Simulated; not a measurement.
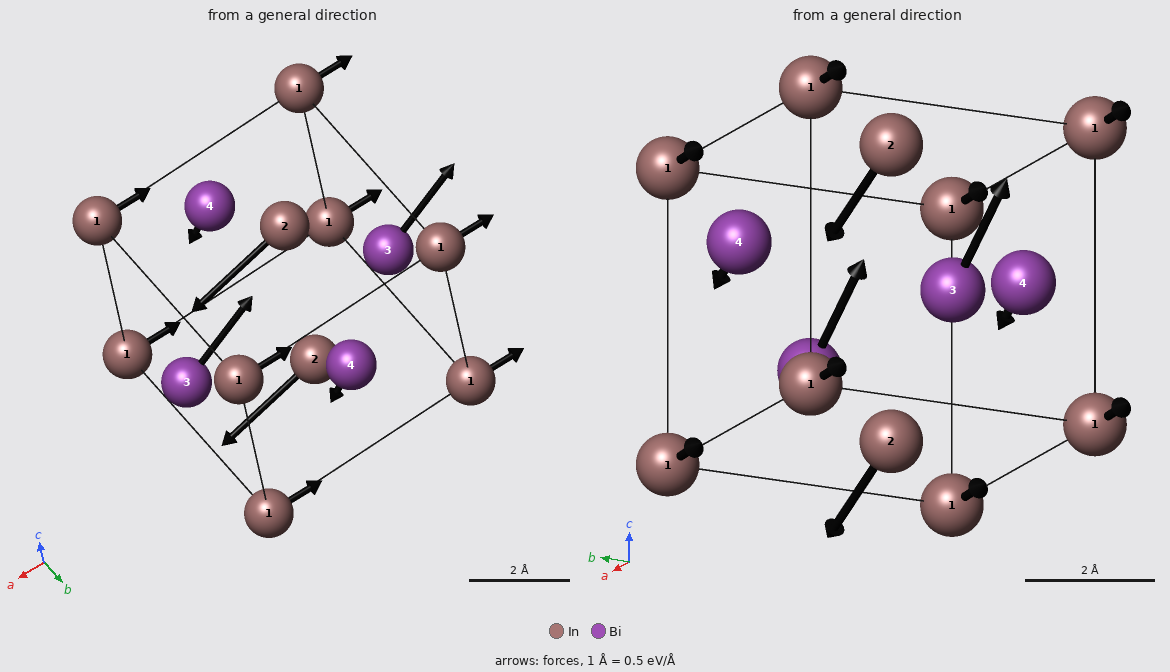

Drawn in the spheres-only manner and seen from two general directions. The edges of the simulation cell are marked. The arrows are the computed forces on the atoms.

System: InBi. The calculation used DFT PBEsol, scalar-relativistic, plane waves, PAW, with a 420 eV plane-wave basis, k-grid 8×8×8, Gaussian smearing of 0.1 eV, no spin polarisation.

### Are the forces small enough to call this converged?

No. The atoms still feel forces of up to about 1 eV/Å, far above a usual threshold of 0.01 to 0.03 eV/Å.

Provenance: a structure as deposited in the Crystallography Open Database. The cell was then strained or its atoms displaced on purpose. The program was used for an electronic-structure calculation on it.

Time and hardware: the PBEsol single point behind this (4 atoms in its input) took 43 s of wall time on one thread (processor not recorded). The program was a development build.
